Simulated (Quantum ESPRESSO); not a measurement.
## K: heat capacity C_V against temperature, fitted and tested on a withheld row

The database entry behind the starting cell lists a temperature near 5 K, so it need not match the best structure at ambient conditions.

System: K, 1 K in the cell, space group Im-3m. Cell as run: a = 4.369, b = 4.369, c = 4.369 Å, angles 70.5, 109.5, 70.5°, 1 atoms. From the study “K (Im-3m): from the cell to the phonon bands”.

Method: DFT LDA, scalar-relativistic, plane waves, PseudoDojo norm-conserving pseudopotentials (Quantum ESPRESSO 7.5). Settings shared by all rows: cutoff 79 Ry, 12×12×12 k-mesh, Marzari-Vanderbilt occupations, smearing width 0.02 Ry, 4×4×4 q-mesh, acoustic sum rule “crystal”, DOS mesh 13×13×13. These are harmonic frequencies at zero temperature: anharmonic shifts and linewidths and thermal expansion are left out.

Harmonic thermodynamic functions per atom, summed over the density of states scaled to three modes an atom; melting is ignored.

Computed values, one withheld:

```tsv
temperature (K)	heat capacity C_V (J/mol-atom/K)
0	0.00
50	20.17
100	23.59
200	?
300	24.79
400	24.86
500	24.89
600	24.90
700	24.91
800	24.92
900	24.93
1000	24.93
```

Q: Choose a law, fit it, and give the withheld heat capacity C_V (temperature = 200 K).

**Law.** At high temperature the harmonic heat capacity approaches 3R as C_V = 3R (1 − Θ²/20T² + b/T⁴), a parabola in 1/T², with Θ the second-moment Debye temperature. Only rows above 0.85 × 3R are used. In symbols, C_V = c0 + c1 w + c2 w², w = 10⁴/T², with heat capacity C_V in J/mol-atom/K.

**Fit.** Least squares on 9 rows gives c0 = 24.9423, c1 = -1.3634 and c2 = 0.011049.

```tsv
temperature (K)	w	computed	fit	computed − fit
100	1	23.59	23.590	0.000
300	0.11111	24.79	24.791	-0.001
400	0.0625	24.86	24.857	0.003
500	0.04	24.89	24.888	0.002
600	0.027778	24.90	24.904	-0.004
700	0.020408	24.91	24.914	-0.004
800	0.015625	24.92	24.921	-0.001
900	0.012346	24.93	24.925	0.005
1000	0.01	24.93	24.929	0.001
```

The intercept, 24.94, stands against 3R = 24.94 J/(mol K). From the linear term, Θ = √(−20 × 10⁴ c1 / c0) = 105 K.

**Prediction.** At temperature = 200 K, w = 0.25, so the law predicts 24.602 J/mol-atom/K. The computed value is 24.59 J/mol-atom/K, 0.012 below the prediction (under 0.1 % of it). The row lies between fitted rows, so this is an interpolation. The miss is 4.1 times the rms residual of the fit, 0.003.

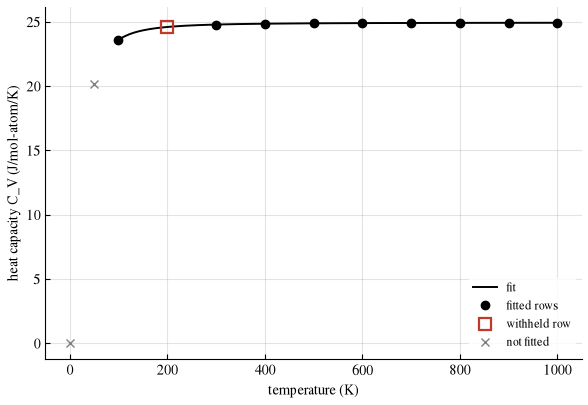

The rows, the fitted law and the withheld row.

Wall times in the study that this comes from, which may hold more runs than are used here (LDA, K, 1 atom, k-mesh 12×12×12, cutoff 79 Ry), on shared hosts:

| program | run | q-mesh | hardware | wall time |
| --- | --- | --- | --- | --- |
| Quantum ESPRESSO's pw.x | SCF | – | 4 MPI ranks of Arm Neoverse V2 | 12 s |
| Quantum ESPRESSO's ph.x | phonons by linear response | 4×4×4 | 4 MPI ranks of Arm Neoverse V2 | 49 min |
| Quantum ESPRESSO's matdyn.x | phonon density of states | 4×4×4 | 1 thread of Arm Neoverse V2 | 0.78 s |

Each time is that of one step. Some steps read the files of earlier runs, which need not all be listed here.

[Host names and launcher messages were left out of these logs when they were recorded.]

[Logs are printed without paths, hosts, clocks, repeated set-up lines and the standing remarks that a program may print on its own settings, such as how far it seeks lower states.]

[Hosts, paths, dates, database ids (printed as entryN), source tags and the programs' standing remarks are cut or masked in the printed files.]
